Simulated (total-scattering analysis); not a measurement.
# Heating rock-salt MgO: energy and volume

512 atoms of rock-salt MgO were heated step by step at zero pressure. The method: classical molecular dynamics, Morse and Coulomb pair potential with partial charges (Pedone, Malavasi, Menziani, Cormack and Segre, J. Phys. Chem. B 110, 11780 (2006)). Each point is an average over 5.2 ps; the energy holds the mean potential energy and 3/2 kT of motion. The run at 2480 K is left out, neither a sound crystal nor a full liquid.

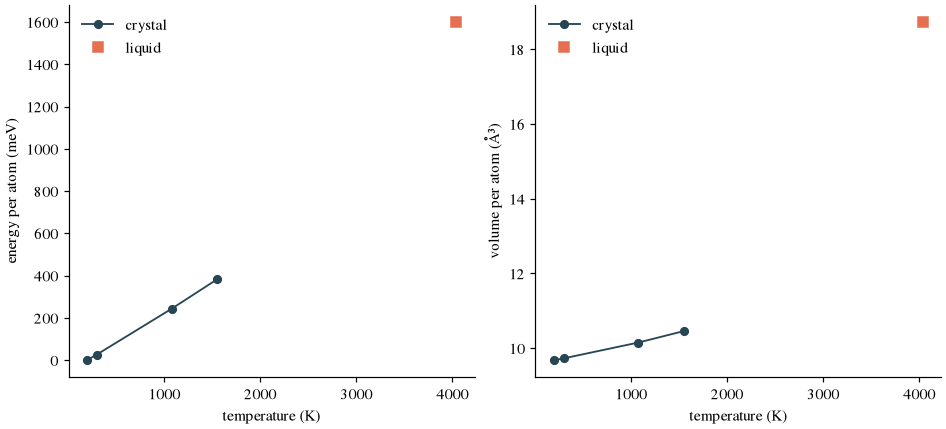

In the crystal the energy rises in a nearly straight line. Up to 1080 K its slope is 3.22 k per atom (k is Boltzmann's constant). Classical mechanics gives 3 k for atoms on harmonic springs, half in motion and half in the springs: the rule of Dulong and Petit. The small difference comes from forces that aren't quite harmonic. Quantum effects, which this run leaves out, would lower it at low temperature. The volume per atom grows with it. A straight line up to 1080 K means a linear expansion coefficient of 18 × 10⁻⁶ per K (a third of the relative slope of the volume). That is this potential's value, not a measured one. The crystal still holds at 1550 K, and the run at 4040 K is liquid. A periodic crystal has no surface where melting could begin and overheats, so these runs only say that the potential's melting point lies below 4040 K.

| T (K) | state | energy from the first point (meV/atom) | volume (Å³/atom) |
| --- | --- | --- | --- |
| 200 | crystal | 0.0 | 9.680 |
| 300 | crystal | 26.1 | 9.726 |
| 1080 | crystal | 243.2 | 10.151 |
| 1550 | crystal | 381.7 | 10.456 |
| 4040 | liquid | 1602.4 | 18.744 |

Values given without a source come from calculations.

Cost of the run (LAMMPS, dynamics of 58024 steps in all, MgO, 512 atoms): 2 min of wall time on 1 thread of Arm Neoverse V2, shared host.
